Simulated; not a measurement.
**Run report: Mg, single-point calculation**

The run: single-point calculation of Mg (P6/mmm, 1 atom in the cell). Method and program: DFT LDA, scalar-relativistic, plane waves, PAW, no spin polarisation.

The structure derives from a Materials Project entry. It belongs to a series of runs on one base structure; here: ratio of the length along z to the lengths across it x 1.2, volume and fractional coordinates fixed. Figures and captions count atoms from 1; the log counts them from 0 in places.

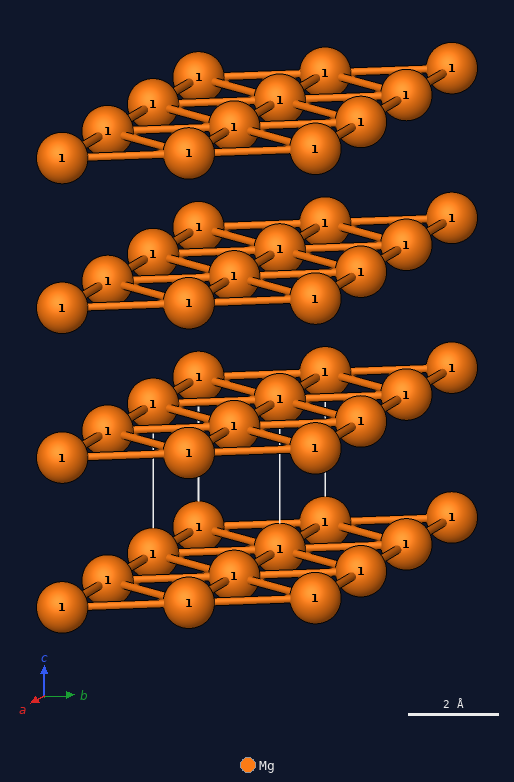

**Figure 1.** The structure as given in the input (ball-and-stick view of the cell of the calculation, repeated 3 × 2 × 3, seen slightly off an axis; atoms are numbered from 1 in the order of the input).

Input file
```yaml
crystal:
  lattice:
    - [2.8704420112, 0.0, 0.0]
    - [-1.4352210056, 2.4858757017, 0.0]
    - [0.0, 0.0, 3.4383622266]
  atoms:
    - { symbol: Mg, position: [0.0, 0.0, 0.0] }
basis:
  ecutwfc: 420
kpoints:
  mp_grid: { grid: [21, 21, 18] }
hamiltonian:
  xc: lda
scf:
  occupations: { method: gaussian, width: 0.15 }
output:
  forces: true
  stress: true
  eigenvalues: true
```

Machine: 1 thread of an x86-64 CPU, shared host.

Launched with:
```bash
dft run input.yaml --threads 1 --pin off --max-ram 1228MiB --backend cpu --events-out ev --progress --plain --runs-dir out
```

Output
```
Engine: dft, x86_64-unknown-linux-gnu
Pseudopotentials: kind: paw
Pseudopotential: Mg, paw, valence charge 10, recommended cutoff 420 eV (normal), Mg.paw
Functional definition: SPW92
  exchange = slater_x
  correlation = pw_c
Crystal: 1 atoms, lattice volume = 24.535 Å³
Basis set: ecut = 420 eV, 479 PW (Γ)
Bands: 9, of which v1, the nominal top of the filled ones, is band 5 counted from 1 (4 counted from 0)
Symmetry: 24 space group operations
Space group: P6/mmm (ITA 191), of the structure as read, at distance tolerance 2.9e-5 Å
k-points: 480 of 7938
Non-local potential: Mg, projectors of the file, l = 0: 3, l = 1: 2, l = 2: 1
PAW form: soft (Blöchl's): semilocal exchange-correlation on the pseudo side does not see the compensation charge
PAW frozen core: Mg, regenerated for the run's functional, and the local potential with it (the file was generated under x = pbe(κ = 0.804, μ = 0.2195149727645171), c = pbe(β = 0.06672455060314922))
PAW one-centre angular grid: Mg, 110 points (default); XC on 64 Gauss nodes
Initial density: superposition of atomic densities (neutral atoms: chi_scale 0, normalization atom), corrected by the library's trained network
Initial wavefunctions: pseudopotential atomic-orbital guess
Functional: x = slater, c = lda
SCF iter   1: F=—  HF=-1901.274613 eV  |F-HF|=—  |Δ(HF+E_count)|=         —  Δρ=5.95e-3  dr2=3.14e-3  ethr=1.77e-3  ⟨swp⟩=5.3  Hψ=29944  notcnv=0
preconditioner: auto → none  [metal: Δε(μ)=0.010 eV  Ē_g=9.654 eV  σ=0.150 eV  W_gap=0.04  n_scr=2 (ndim 8)  ℏωp=10.6 eV  f_vac=0.000  D(μ)=0.45/eV (n_scr^D=2)  sad-step TF]
SCF iter   2: F=—  HF=-1901.271086 eV  |F-HF|=—  |Δ(HF+E_count)|=   3.53e-3  Δρ=2.32e-3  dr2=6.94e-4  ethr=3.14e-5  ⟨swp⟩=2.0  Hψ=10276  notcnv=0
SCF iter   3: F=—  HF=-1901.270856 eV  |F-HF|=—  |Δ(HF+E_count)|=   2.30e-4  Δρ=4.38e-4  dr2=4.91e-5  ethr=6.94e-6  ⟨swp⟩=2.0  Hψ=6213  notcnv=0  defer=8
SCF iter   4: F=—  HF=-1901.270865 eV  |F-HF|=—  |Δ(HF+E_count)|=   9.00e-6  Δρ=4.00e-5  dr2=6.46e-7  ethr=4.91e-7  ⟨swp⟩=1.0  Hψ=4294  notcnv=0  defer=8
iter 5 did not close the SCF: its close was put off for the readings that it lacked (scf_convergence_deferred on its scf_iter line)
SCF iter   5: F=-1901.270865 eV  HF=-1901.270865 eV  |F-HF|=1.31e-8  |Δ(HF+E_count)|=   2.58e-7  Δρ=9.84e-6  dr2=2.35e-8  ethr=6.46e-9  ⟨swp⟩=1.8  Hψ=4718  notcnv=0  defer=8
SCF iter   6: F=-1901.270865 eV  HF=-1901.270865 eV  |F-HF|=3.47e-10  |Δ(HF+E_count)|=   8.68e-9  Δρ=1.39e-6  dr2=4.57e-10  ethr=2.35e-10  ⟨swp⟩=2.1  Hψ=14481  notcnv=0
SCF 1 converged in 6 iterations: F = -1901.270865 eV  dr2 = 4.57e-10
  greatest PAW one-centre occupation: 1.000 electrons in one spin orbital (limit 2), on the Mg atom at site 0 (counted from 0), in its partial waves of l = 1
SCF converged after 6 iterations
Free energy (F): -1901.270865 eV
Harris-Foulkes:  -1901.270865 eV  (|F-HF|=3.47e-10)
Internal energy: -1901.265762 eV  (E = F + TS)
E sigma→0 (E₀):  -1901.268313 eV
Entropy (-TS):   -0.005102 eV (-5.102 meV/atom)
Fermi energy:    4.829105 eV
--- Per-component energies (eV) ---
  E_band       = -363.795256
  E_kinetic    = 75.438593
  E_local      = -1691.700158  (includes V_loc(G=0)·N_el)
  E_nonlocal   = 96.905980
  E_hartree    = 610.393011
  E_xc         = -28.213072
  E_vxc        = -36.677643  (∫ρ·V_xc dr)
  E_paw        = -271.217329  (= ΣΔE_a)
  E_vpaw       = -28.548028  (= ΣTr[D̂ρ^β])
  E_aug_tail   = 0.000000  (compensation charges beyond the density's cutoff)
  E_ewald      = -693.023266
  E_core_change = 0.150479  (= ΣΔE_core)
  E_smearing   = -0.005102  (= −TS)
  E_closure    = 0.000000  (closes the sum)
  Σ components = -1901.270865   (vs F -1901.270865, Δ=0.00e0)
--- Forces (eV/Å), atoms counted from 1 ---
  atom   1  Mg    -0.00000000    -0.00000000     0.00000000
  max |Σ_I F_I| component: 3.29e-32 eV/Å
--- Stress (GPa, compression-positive) ---
        6.218155       0.000000       0.000000
        0.000000       6.218155       0.000000
        0.000000       0.000000      -4.280299
  P = ⅓ Tr σ = 2.7187 GPa (27.187 kbar)
--- Band table (eV; the first three rows and the last of 480) ---
  k-point 0: bands = ["-70.4545", "-37.8958", "-37.8310", "-37.8310", "-1.7936", "10.0838", "10.6416", "19.1699", "19.1699"]
  k-point 1: bands = ["-70.4545", "-37.8960", "-37.8310", "-37.8310", "-1.7560", "9.0992", "11.6836", "19.1948", "19.1948"]
  k-point 2: bands = ["-70.4545", "-37.8966", "-37.8310", "-37.8310", "-1.6435", "7.9419", "13.0120", "19.2681", "19.2681"]
  k-point 479: bands = ["-70.4439", "-37.8910", "-37.8856", "-37.8856", "7.2974", "7.2974", "9.5099", "10.1527", "10.1527"]
```

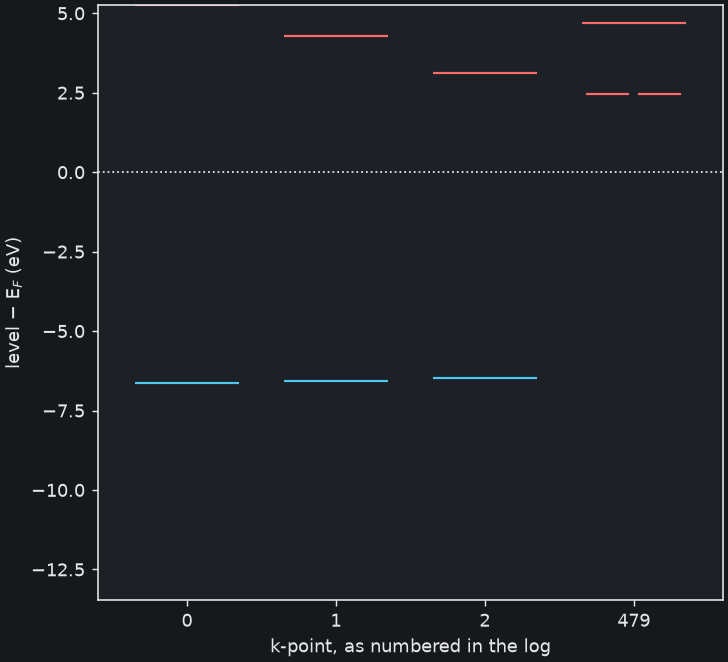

**Figure 2.** Kohn–Sham levels near the Fermi level (dotted) at the few k-points that the log prints; levels within 0.02 eV of each other stand side by side. The system is metallic on the full mesh.

Key numbers

| quantity | value |
| --- | --- |
| outcome | converged |
| space group (tolerance 0.01 Å) | P6/mmm (191) |
| electrons treated | 10 |
| free energy | −1901.2709 eV |
| Fermi energy | 4.829 eV |
| gap on the k-point mesh | none (metallic) |
| pressure | 2.72 GPa |
| largest force (length of the vector) | under 0.001 eV/Å |
| wall time | 2.5 s |
| peak memory | 0.42 GiB |
